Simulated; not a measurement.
# Optical spectrum of CdH2S2 (model structure), level by level, part 2 of 2

Settings are changed, step by step, from a base run on CdH2S2 (model structure). The structure is a model built here, which may or may not match a known phase.

DFT, PBE, plane-wave PAW, default files, scalar-relativistic, independent-particle optical response without local fields.

So far. Step 4 (Coarser mesh, 6×6×1): The static polarisability stays at 1.94 Å, the least direct gap stays at 2.55 eV, the onset stays at 2.68 eV and the strongest peak stays at 5.23 eV, in 55 % of the base run's time. Step 5 (Functional LDA): The static polarisability goes from 1.94 to 2.12 Å, the least direct gap goes from 2.55 to 2.33 eV, the onset goes from 2.68 to 2.48 eV and the strongest peak goes from 5.23 to 5.04 eV, at about the same cost.

## Step 7: Uniaxial strain, x +4.0 %

How does the response follow a deformation of the cell?

File input.yaml:

```yaml
crystal:
  lattice:
    - [4.339403673, -0.1055021057, 0.0]
    - [2.1323816782, 3.6355070607, 0.0]
    - [0.0, 0.0, 20.21]
  atoms:
    - { symbol: Cd, position: [0.3546367692, 0.2910001828, 0.5] }
    - { symbol: S, position: [0.0237698573, -0.0436843602, 0.562113188] }
    - { symbol: S, position: [0.6893213122, 0.6218670947, 0.437886812] }
    - { symbol: H, position: [0.04145209, 0.9658271006, 0.6289058883] }
    - { symbol: H, position: [0.6798098514, 0.604184862, 0.3710941117] }
kpoints:
  mp_grid: { grid: [7, 7, 1] }
scf:
  occupations: { method: fixed }
hamiltonian:
  xc: pbe
  pseudopotentials: { kind: paw }
output:
  optics:
    e_range: [0, 12]
    de: 0.05
    sigma: 0.1
    nscf_kmesh: { grid: [10, 10, 1] }
    bands: { spectra_wanted_up_to: 12 }
```

On the command line:

```bash
> dft run input.yaml --threads 4 --pin off --max-ram 8192MiB --backend cpu --events-out ev --progress --plain --runs-dir out
```

Numbers of over 12 decimals in the logs are rounded to 6 here.

The program printed:

```text
[...]
Crystal: 5 atoms, lattice volume = 323.378 Å³
Basis set: ecut = 420 eV, 6301 PW (Γ)
Bands: 22, of which v1, the nominal top of the filled ones, is band 17 counted from 1 (16 counted from 0)
[...]
k-points: 25 of 49 (time reversal used)
[...]
SCF 1 converged in 11 iterations: F = -10091.588203 eV  dr2 = 1.75e-12
[...]
SCF converged after 11 iterations
Free energy (F): -10091.588203 eV
[...]
Fermi energy:    -2.404318 eV
[...]
(head of the table of spectra)
# eps_inf(xx yy zz) = 2.223183 2.210474 1.967806
# eps_inf_bands = all
# eps_inf_summed_bands(xx yy zz) = 2.186185 2.173624 1.934906
# eps_inf_completed(xx yy zz) = 2.223183 2.210474 1.967806
# k_sum = mesh_cells
# eps2_relative_error = 0.0011
# eps_inf_relative_error = 0.0042
# f_sum_n_eff(xx yy zz) = 15.114504 15.130951 15.929285 of n_electrons = 34.000000
# f_sum_n_eff_momentum_only(xx yy zz) = 16.408698 16.419254 17.589792
# n_bands = 60
# n_bands_set_by = photon_energy
# valid_up_to_ev = 16.479169
# evaluated_top_ev = 119.700000
# all_electron_strengths = true
# band_completion = completed
# lanczos_steps = 8
# wanted_up_to_ev = 12.000000
# change_inside_cells = 0.0004 (estimated)
```

Wall time 25 s (4 threads of AMD EPYC 9R45, shared host); peak memory 1.7 GiB.

This step gave:

| Property | Result |
| --- | --- |
| static polarisability along x | 1.967 Å |
| onset (0.5 % absorbance, or the direct gap if higher) | 2.507 eV |
| strongest absorbance peak | 5.048 eV |
| peak absorbance | 15.95 % |
| least direct gap on the mesh | 2.390 eV |
| bands summed | 60 |
| spectra valid up to | 16.48 eV |
| program's estimate of the k-sum error in Im epsilon | 0.11 % |
| electrons in the f-sum | 15.11 |

The atoms keep their fractional positions in the strained cell; they aren't relaxed.

The absorbance of the free sheet, E ∥ x has structure finer than the step of the table below, so its rows give means over 1 eV, whole bins alone (the curve runs from 0 to 12 eV). Peaks (eV: height): base run 5.2: 16.5, 6.8: 10.5, 11.8: 7.98; uniaxial strain, x +4.0 % 5.0: 15.9, 6.8: 9.77, 11.8: 7.75.

The runs together, line E ∥ x. The absorbance of the free sheet, E ∥ x by photon energy; means over each step:

```tsv
photon energy (eV)	base run (%)	uniaxial strain, x +4.0 % (%)
1	0	0
2	0.00158	0.0325
3	1.76	2.28
4	4.47	4.42
5	10.2	11.2
6	7.00	5.56
7	8.81	8.33
8	8.12	7.74
9	7.79	6.52
10	6.38	5.90
11	5.24	5.18
```

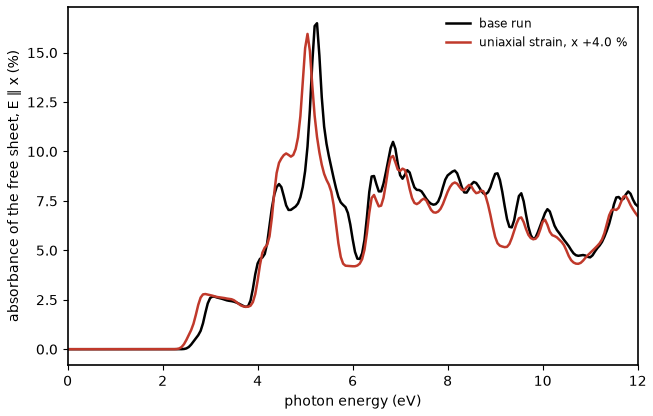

Absorbance of the free sheet, E ∥ x against photon energy.

The static polarisability goes from 1.94 to 1.97 Å, the least direct gap goes from 2.55 to 2.39 eV, the onset goes from 2.68 to 2.51 eV and the strongest peak goes from 5.23 to 5.05 eV, at 1.7 times the base run's time.

## Step 8: Functional PBEsol

The cell stays as it is, so only the potential changes with the functional.

This step: DFT, PBEsol, plane-wave PAW, default files, scalar-relativistic, independent-particle optical response without local fields.

Edit input.yaml of step 7 so:

```diff
@@ -2,4 +2,4 @@
   lattice:
-    - [4.339403673, -0.1055021057, 0.0]
-    - [2.1323816782, 3.6355070607, 0.0]
+    - [4.1725035317, -0.1055021057, 0.0]
+    - [2.0503669983, 3.6355070607, 0.0]
     - [0.0, 0.0, 20.21]
@@ -16,3 +16,3 @@
 hamiltonian:
-  xc: pbe
+  xc: pbesol
   pseudopotentials: { kind: paw }
```

The program printed:

```text
[...]
Crystal: 5 atoms, lattice volume = 310.941 Å³
Basis set: ecut = 420 eV, 6011 PW (Γ)
Bands: 22, of which v1, the nominal top of the filled ones, is band 17 counted from 1 (16 counted from 0)
[...]
k-points: 16 of 49 (time reversal used)
[...]
SCF 1 converged in 10 iterations: F = -9986.347894 eV  dr2 = 1.36e-12
[...]
SCF converged after 10 iterations
Free energy (F): -9986.347894 eV
[...]
Fermi energy:    -2.238793 eV
[...]
(head of the table of spectra)
# eps_inf(xx yy zz) = 2.251649 2.246770 2.013831
# eps_inf_bands = all
# eps_inf_summed_bands(xx yy zz) = 2.213797 2.208800 1.979893
# eps_inf_completed(xx yy zz) = 2.251649 2.246770 2.013831
# k_sum = mesh_cells
# eps2_relative_error = 0.0014
# eps_inf_relative_error = 0.0041
# f_sum_n_eff(xx yy zz) = 15.261543 15.243193 16.024493 of n_electrons = 34.000000
# f_sum_n_eff_momentum_only(xx yy zz) = 16.531861 16.504932 17.660816
# n_bands = 59
# n_bands_set_by = photon_energy
# valid_up_to_ev = 16.584632
# evaluated_top_ev = 119.550000
# all_electron_strengths = true
# band_completion = completed
# lanczos_steps = 8
# wanted_up_to_ev = 12.000000
# change_inside_cells = 0.0003 (estimated)
```

Elapsed: 15 s, on 4 threads; peak memory 1.3 GiB; 56 s of CPU time.

This step gave:

| Quantity | Value |
| --- | --- |
| static polarisability along x | 2.013 Å |
| onset (0.5 % absorbance, or the direct gap if higher) | 2.625 eV |
| strongest absorbance peak | 5.163 eV |
| peak absorbance | 16.77 % |
| least direct gap on the mesh | 2.483 eV |
| bands summed | 59 |
| spectra valid up to | 16.58 eV |
| program's estimate of the k-sum error in Im epsilon | 0.14 % |
| electrons in the f-sum | 15.26 |

The absorbance of the free sheet, E ∥ x has structure finer than the step of the table below, so its rows give means over 0.5 eV, whole bins alone (the curve runs from 0 to 12 eV). Peaks (eV: height): base run 5.25: 16.5, 6.85: 10.5, 11.80: 7.98; functional PBEsol 5.15: 16.7, 6.75: 10.1, 11.70: 7.80.

The runs together, line E ∥ x. The absorbance of the free sheet, E ∥ x by photon energy; means over each step:

```tsv
photon energy (eV)	base run (%)	functional PBEsol (%)
2.0	0	0
2.5	0.169	0.267
3.0	2.11	2.34
3.5	2.37	2.44
4.0	3.94	4.66
4.5	7.55	8.21
5.0	10.4	11.7
5.5	10.5	9.34
6.0	5.86	5.91
6.5	8.13	8.81
7.0	9.35	9.06
7.5	7.78	7.53
8.0	8.45	8.49
8.5	8.19	8.34
9.0	8.13	7.90
9.5	6.83	6.73
10.0	6.35	6.51
10.5	5.38	5.36
11.0	4.87	4.81
11.5	6.93	7.05
```

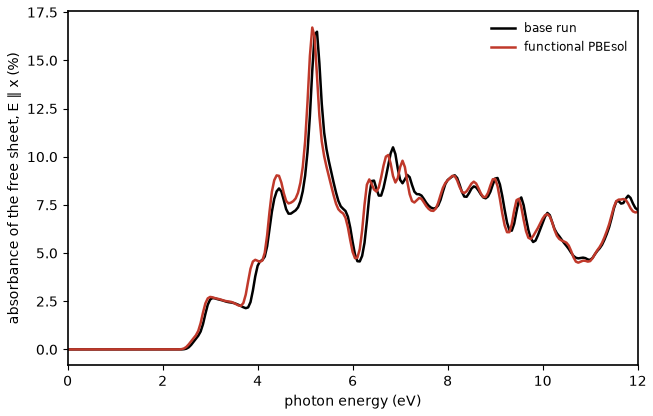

Absorbance of the free sheet, E ∥ x against photon energy.

The static polarisability goes from 1.94 to 2.01 Å, the least direct gap goes from 2.55 to 2.48 eV, the onset goes from 2.68 to 2.62 eV and the strongest peak goes from 5.23 to 5.16 eV, at about the same cost.

## Step 9: Cost and result

Missteps, static runs and runs along another axis are left out of this table.

Times are for 4 threads of AMD EPYC 9R45, shared host. The series side by side:

```tsv
no.	run	static polarisability along x (Å)	least direct gap on the mesh (eV)	onset (0.5 % absorbance, or the direct gap if higher) (eV)	strongest absorbance peak (eV)	time	memory (GiB)
1	spectrum	1.937	2.545	2.684	5.229	15 s	1.3
2	coarser mesh, 6×6×1	1.937	2.545	2.684	5.229	8 s	1.2
3	functional LDA	2.119	2.328	2.476	5.036	15 s	1.3
4	uniaxial strain, x +4.0 %	1.967	2.390	2.507	5.048	25 s	1.7
5	functional PBEsol	2.013	2.483	2.625	5.163	15 s	1.3
```

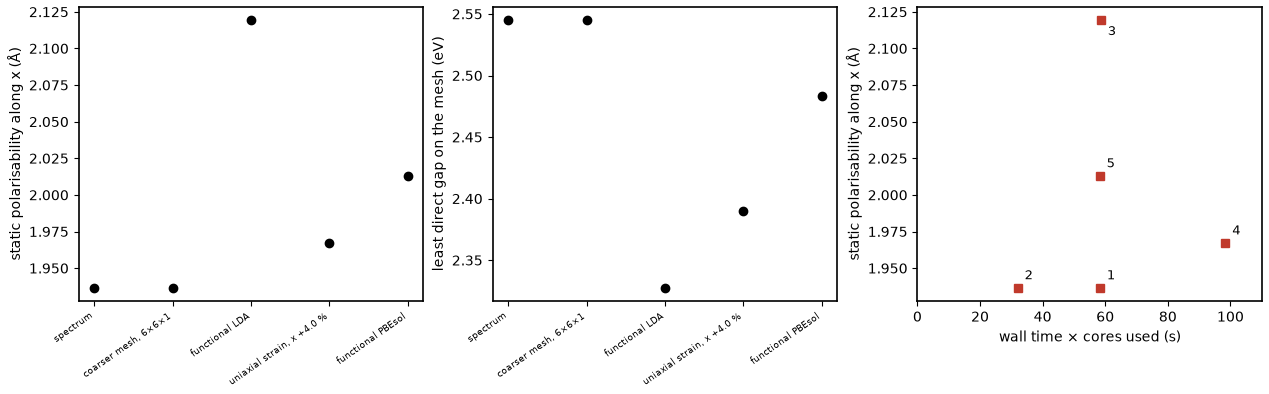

The series as plots; the last panel sets the first result against cost, with the runs numbered as in the table.

## Step 10: What came out

| Item | Value |
| --- | --- |
| static polarisability along x | 1.94 Å |
| onset (0.5 % absorbance, or the direct gap if higher) | 2.68 eV |
| strongest absorbance peak | 5.23 eV |
| peak absorbance | 16.6 % |

What this shows: The static polarisability, missteps apart, moves most in “functional LDA” (+9 %), “functional PBEsol” (+4 %) and “uniaxial strain, x +4.0 %” (+2 %). It changes by under 1 % in “coarser mesh, 6×6×1”. In the base run the highest peak of the absorbance is 16.6 % of normally incident light, at 5.23 eV (E ∥ x, up to 12 eV). Across the runs of step 9 the static polarisability along x runs from 1.94 Å (spectrum) to 2.12 Å (functional LDA), while the wall time spans a factor of 3.1. Excitons and phonon-assisted transitions are missing, and so are local fields; PBE gaps are as a rule too small, which pulls the onset down and the polarisability up. In the base run ε includes the program's bounded estimate of what the bands above those summed add. In the base run the cell is 20.2 Å high, and the in-plane polarisability is (ε − 1) times that height over 4π; a run in another cell uses its own height.

[Logs are printed without paths, hosts, clocks, repeated set-up lines and the standing remarks that a program may print on its own settings, such as how far it seeks lower states.]

[Hosts, paths, dates, database ids (printed as entryN), source tags and the programs' standing remarks are cut or masked in the printed files.]
